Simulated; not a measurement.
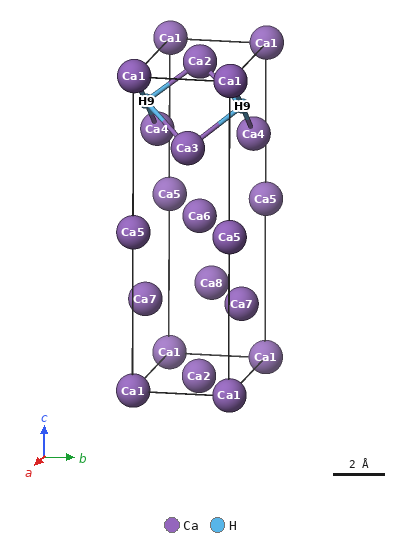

**Figure 1.** The structure (ball-and-stick view of the cell of the calculation, set on other vectors, seen slightly off an axis; atoms are numbered from 1 in the order of the input).

**Single-point calculation of Ca₈H**

Ca₈H (Pm, 9 atoms in the cell), computed with DFT, PBE, plane waves, PAW, no spin polarisation.

The structure derives from a Materials Project entry. Figures and captions count atoms from 1; the log counts them from 0 in places.

Input
```yaml
crystal:
  lattice:
    - [7.7202382217, -0.0220302253, -0.0489546813]
    - [-1.9395989227, 3.3594838805, 0.0]
    - [-0.0803439452, -0.0463865984, 12.6836865264]
  atoms:
    - { symbol: Ca, position: [0.0217797483, 0.0217797483, 0.0003096819] }
    - { symbol: Ca, position: [0.5082736574, 0.0082736574, 0.0053781578] }
    - { symbol: Ca, position: [0.1808730815, 0.6808730815, 0.2410825307] }
    - { symbol: Ca, position: [0.6657750125, 0.6657750125, 0.2461748425] }
    - { symbol: Ca, position: [0.0123138191, 0.0123138191, 0.4958356118] }
    - { symbol: Ca, position: [0.5105057769, 0.0105057769, 0.4965375087] }
    - { symbol: Ca, position: [0.3495529255, 0.3495529255, 0.7488068968] }
    - { symbol: Ca, position: [0.849307258, 0.349307258, 0.7506150442] }
    - { symbol: H, position: [0.3460631653, 0.3460631653, 0.1194263924] }
basis:
  ecutwfc: 420
kpoints:
  mp_grid: { grid: [10, 10, 4] }
hamiltonian:
  xc: pbe
scf:
  occupations: { method: fermi_dirac, width: 0.2 }
output:
  forces: true
  eigenvalues: true
  stress: true
```

Machine: 2 threads of AMD EPYC (Zen 3), 24 GiB of memory available, shared host.

Launched with:
```bash
dft run input.yaml --threads 2 --pin off --max-ram 5120MiB --backend cpu --events-out ev --progress --plain --runs-dir out
```

Log
```
band count auto-derived: 53 (N_el = 81.0; filled up to band 41; 50 by the electrons, moments and atoms)
Engine: dft, x86_64-unknown-linux-gnu
Pseudopotentials: kind: paw
Pseudopotential: Ca, paw, valence charge 10, recommended cutoff 420 eV (normal), Ca.paw
Pseudopotential: H, paw, valence charge 1, recommended cutoff 420 eV (normal), H.paw
Functional definition: PBE
  parameter kappa = 0.804
  parameter beta = 0.06672455060314922
  exchange = pbe_x(kappa = kappa, mu = beta*pi^2/3)
  correlation = pbe_c(beta = beta)
Crystal: 9 atoms, lattice volume = 328.405 Å³
Basis set: ecut = 420 eV, 6433 PW (Γ), exchange–correlation on 108×54×180 points (8 copies of the dense FFT grid, shifted against one another)
Bands: 53, of which v1, the nominal top of the filled ones, is band 41 counted from 1 (40 counted from 0)
Symmetry: 2 space group operations
Space group: Pm (ITA 6), of the structure as read, at distance tolerance 6.9e-5 Å
k-points: 132 of 400 (time reversal used)
Non-local potential: Ca, projectors of the file, l = 0: 3, l = 1: 2, l = 2: 2
Non-local potential: H, projectors of the file, l = 0: 2, l = 1: 1
PAW form: soft (Blöchl's): semilocal exchange-correlation on the pseudo side does not see the compensation charge
PAW one-centre angular grid: Ca, 110 points (default); XC on 64 Gauss nodes
PAW one-centre angular grid: H, 110 points (default); XC on 64 Gauss nodes
Initial density: superposition of atomic densities (neutral atoms: chi_scale 0, normalization atom), corrected by the library's trained network
Initial wavefunctions: pseudopotential atomic-orbital guess
Functional: x = pbe(κ = 0.804, μ = 0.2195149727645171), c = pbe(β = 0.06672455060314922)
SCF iter   1: F=—  HF=-14551.858685 eV  |F-HF|=—  |Δ(HF+E_count)|=         —  Δρ=1.72e-3  dr2=6.02e-2  ethr=1.77e-3  ⟨swp⟩=12.2  Hψ=85436  notcnv=0
automatic band count: the SCF goes on with 65 bands, as 53 were too few: the levels above may hold too much charge
preconditioner: auto → Kerker (q_TF=auto, 2.161 Å⁻¹)  [metal: Δε(μ)=0.002 eV  Ē_g=3.508 eV  σ=0.200 eV  W_gap=0.00  n_scr=62 (ndim 8)  ℏωp=8.4 eV  f_vac=0.000  D(μ)=9.53/eV (n_scr^D=70)]
SCF iter   2: F=—  HF=-14551.860478 eV  |F-HF|=—  |Δ(HF+E_count)|=   1.79e-3  Δρ=1.08e-3  dr2=1.67e-2  ethr=7.43e-5  ⟨swp⟩=1.3  Hψ=9941  notcnv=0
SCF iter   3: F=—  HF=-14551.859393 eV  |F-HF|=—  |Δ(HF+E_count)|=   1.08e-3  Δρ=2.94e-4  dr2=6.54e-4  ethr=2.06e-5  ⟨swp⟩=2.0  Hψ=8940  notcnv=0
SCF iter   4: F=—  HF=-14551.859377 eV  |F-HF|=—  |Δ(HF+E_count)|=   1.64e-5  Δρ=7.61e-5  dr2=5.93e-5  ethr=8.08e-7  ⟨swp⟩=2.0  Hψ=9917  notcnv=0
SCF iter   5: F=—  HF=-14551.859485 eV  |F-HF|=—  |Δ(HF+E_count)|=   1.09e-4  Δρ=2.02e-5  dr2=3.88e-6  ethr=7.32e-8  ⟨swp⟩=1.7  Hψ=8996  notcnv=0
SCF iter   6: F=—  HF=-14551.859485 eV  |F-HF|=—  |Δ(HF+E_count)|=   2.01e-8  Δρ=5.14e-6  dr2=2.57e-7  ethr=4.80e-9  ⟨swp⟩=2.0  Hψ=10200  notcnv=0
SCF iter   7: F=-14551.859485 eV  HF=-14551.859485 eV  |F-HF|=6.87e-9  |Δ(HF+E_count)|=   3.97e-9  Δρ=1.37e-6  dr2=1.42e-8  ethr=1.23e-10  ⟨swp⟩=12.3  Hψ=36061  notcnv=0
SCF 1 converged in 7 iterations: F = -14551.859485 eV  dr2 = 1.42e-8
  greatest PAW one-centre occupation: 0.996 electrons in one spin orbital (limit 2), on the Ca atom at site 7 (counted from 0), in its partial waves of l = 0
```

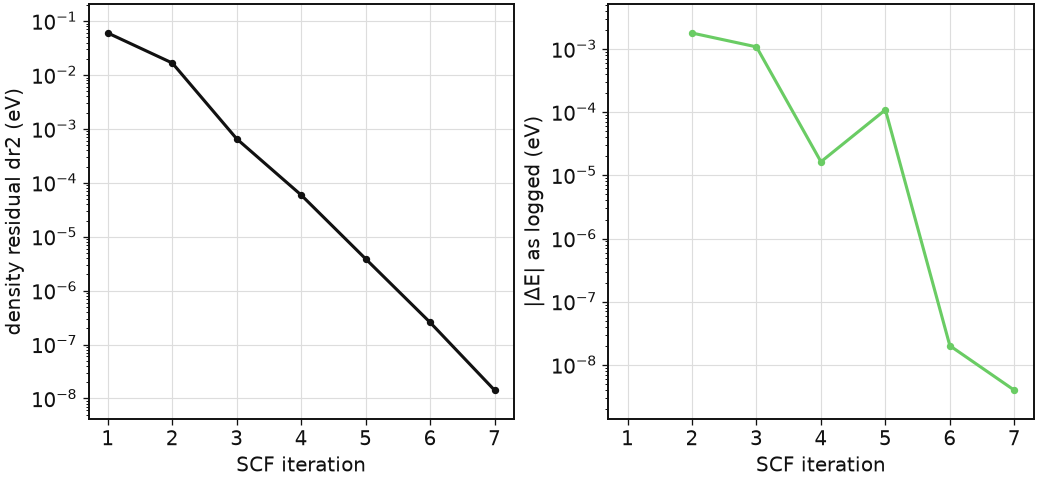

**Figure 2.** Convergence of the self-consistent field: density residual dr2 and size of the energy change against the SCF iteration. The residual falls at every step.

```
SCF converged after 7 iterations
Free energy (F): -14551.859485 eV
Harris-Foulkes:  -14551.859485 eV  (|F-HF|=6.87e-9)
Internal energy: -14550.593487 eV  (E = F + TS)
E sigma→0 (E₀):  -14551.226486 eV
Entropy (-TS):   -1.265998 eV (-140.666 meV/atom)
Fermi energy:    5.175507 eV
--- Per-component energies (eV) ---
  E_band       = -1376.414450
  E_kinetic    = 2221.251308
  E_local      = -6736.652277  (includes V_loc(G=0)·N_el)
  E_nonlocal   = 510.847193
  E_hartree    = 2256.487621
  E_xc         = -1097.416320
  E_vxc        = -1368.419859  (∫ρ·V_xc dr)
  E_paw        = -6866.540714  (= ΣΔE_a)
  E_vpaw       = -516.414384  (= ΣTr[D̂ρ^β])
  E_aug_tail   = -0.001112  (compensation charges beyond the density's cutoff)
  E_ewald      = -4838.569186
  E_smearing   = -1.265998  (= −TS)
  E_closure    = -0.000000  (closes the sum)
  Σ components = -14551.859485   (vs F -14551.859485, Δ=0.00e0)
--- Forces (eV/Å), atoms counted from 1 ---
  atom   1  Ca     0.00402201     0.00232211     0.01595456
  atom   2  Ca    -0.01303818    -0.00752760     0.01399582
  atom   3  Ca     0.00090961     0.00052516    -0.01360567
  atom   4  Ca     0.01209446     0.00698274    -0.00845817
  atom   5  Ca    -0.00414827    -0.00239500     0.00122051
  atom   6  Ca     0.00272595     0.00157383     0.01283025
  atom   7  Ca     0.00216478     0.00124984    -0.00719397
  atom   8  Ca    -0.00171856    -0.00099221    -0.01388627
  atom   9  H     -0.00301182    -0.00173888    -0.00085071
  max |Σ_I F_I| component: 6.35e-6 eV/Å
--- Stress (GPa, compression-positive) ---
        0.120195      -0.013860       0.071952
       -0.013860       0.136199       0.041541
        0.071952       0.041541      -0.127544
  P = ⅓ Tr σ = 0.0430 GPa (0.430 kbar)
--- Band table (eV; the first three rows and the last of 132) ---
  k-point 0: bands = ["-36.7569", "-36.7456", "-36.7295", "-36.7139", "-36.7075", "-36.7043", "-36.6687", "-36.6489", "-17.8088", "-17.8054", "-17.7942", "-17.7691", "-17.7556", "-17.7378", "-17.7280", "-17.7201", "-17.7098", "-17.7047", "-17.6916", "-17.6825", "-17.6816", "-17.6776", "-17.6774", "-17.6667", "-17.6663", "-17.6566", "-17.6457", "-17.6281", "-17.6223", "-17.6159", "-17.6088", "-17.5914", "-0.0570", "1.5558", "2.1758", "3.1771", "4.1146", "4.1515", "4.4571", "4.5900", "4.9053", "5.1387", "5.3389", "5.6161", "5.6581", "6.4625", "6.4862", "6.5537", "6.6616", "6.7509", "7.3285", "7.3427", "7.4641", "7.4905", "7.5091", "7.5259", "7.5868", "7.6904", "7.7464", "7.7732", "7.8111", "8.0719", "8.1945", "8.4199", "8.4767"]
  k-point 1: bands = ["-36.7569", "-36.7456", "-36.7295", "-36.7139", "-36.7075", "-36.7043", "-36.6687", "-36.6489", "-17.8077", "-17.8020", "-17.7926", "-17.7722", "-17.7607", "-17.7484", "-17.7199", "-17.7194", "-17.7090", "-17.7050", "-17.6905", "-17.6820", "-17.6779", "-17.6777", "-17.6753", "-17.6667", "-17.6662", "-17.6565", "-17.6463", "-17.6283", "-17.6254", "-17.6159", "-17.6088", "-17.5914", "-0.0519", "1.4816", "2.2976", "3.2064", "3.9201", "4.1403", "4.4098", "4.6050", "5.0091", "5.2835", "5.3511", "5.6282", "5.6829", "6.1612", "6.3960", "6.4794", "6.8731", "6.9812", "7.2915", "7.3484", "7.4846", "7.4948", "7.5094", "7.5286", "7.5762", "7.6673", "7.7181", "7.7371", "7.7755", "7.8416", "8.4606", "8.5019", "8.5251"]
  k-point 2: bands = ["-36.7569", "-36.7456", "-36.7295", "-36.7140", "-36.7074", "-36.7044", "-36.6687", "-36.6489", "-17.8066", "-17.7984", "-17.7870", "-17.7806", "-17.7643", "-17.7552", "-17.7197", "-17.7127", "-17.7095", "-17.7054", "-17.6912", "-17.6815", "-17.6781", "-17.6776", "-17.6680", "-17.6667", "-17.6660", "-17.6565", "-17.6469", "-17.6306", "-17.6273", "-17.6159", "-17.6089", "-17.5914", "-0.0466", "1.4226", "2.4099", "3.2637", "3.7029", "4.1744", "4.3550", "4.6122", "5.0510", "5.3103", "5.6361", "5.6877", "5.7192", "5.7612", "6.3401", "6.4375", "7.0576", "7.1449", "7.2533", "7.3437", "7.3717", "7.5333", "7.5368", "7.5765", "7.5908", "7.6588", "7.6717", "7.6931", "7.6942", "7.7285", "8.5473", "8.6040", "8.6107"]
  k-point 131: bands = ["-36.7507", "-36.7390", "-36.7261", "-36.7073", "-36.7024", "-36.6999", "-36.6649", "-36.6446", "-17.7972", "-17.7829", "-17.7745", "-17.7724", "-17.7653", "-17.7534", "-17.7528", "-17.7474", "-17.7416", "-17.7313", "-17.7272", "-17.7210", "-17.7164", "-17.7042", "-17.6999", "-17.6973", "-17.6888", "-17.6734", "-17.6665", "-17.6610", "-17.6594", "-17.6496", "-17.6405", "-17.6293", "0.8695", "3.7621", "3.8777", "3.8895", "4.3439", "5.0586", "5.0717", "5.1035", "5.4595", "5.5638", "5.6262", "5.6380", "5.7343", "5.7357", "5.7940", "5.7988", "6.3018", "6.4068", "6.4407", "6.5255", "6.6426", "6.6872", "6.7693", "6.7804", "7.5376", "7.6411", "7.6830", "7.8082", "8.2288", "8.2822", "8.3500", "8.4132", "8.8210"]
```

Summary

- outcome: converged
- space group (tolerance 0.01 Å): Pm (6)
- electrons treated: 81
- free energy: −14551.8595 eV
- Fermi energy: 5.176 eV
- gap on the k-point mesh: none (metallic)
- pressure: 0.04 GPa
- largest force (length of the vector): 0.021 eV/Å
- wall time: 1.7 min (CPU time 3.5 min)
- peak memory: 2 GiB

Notes

Settings chosen away from the usual ones: scf.occupations.method set to fermi_dirac (from gaussian); scf.occupations.width set to 0.2 (from 0.1). These settings are looser than, or depart from, a standard set-up, so the numbers are not reference values for this system.
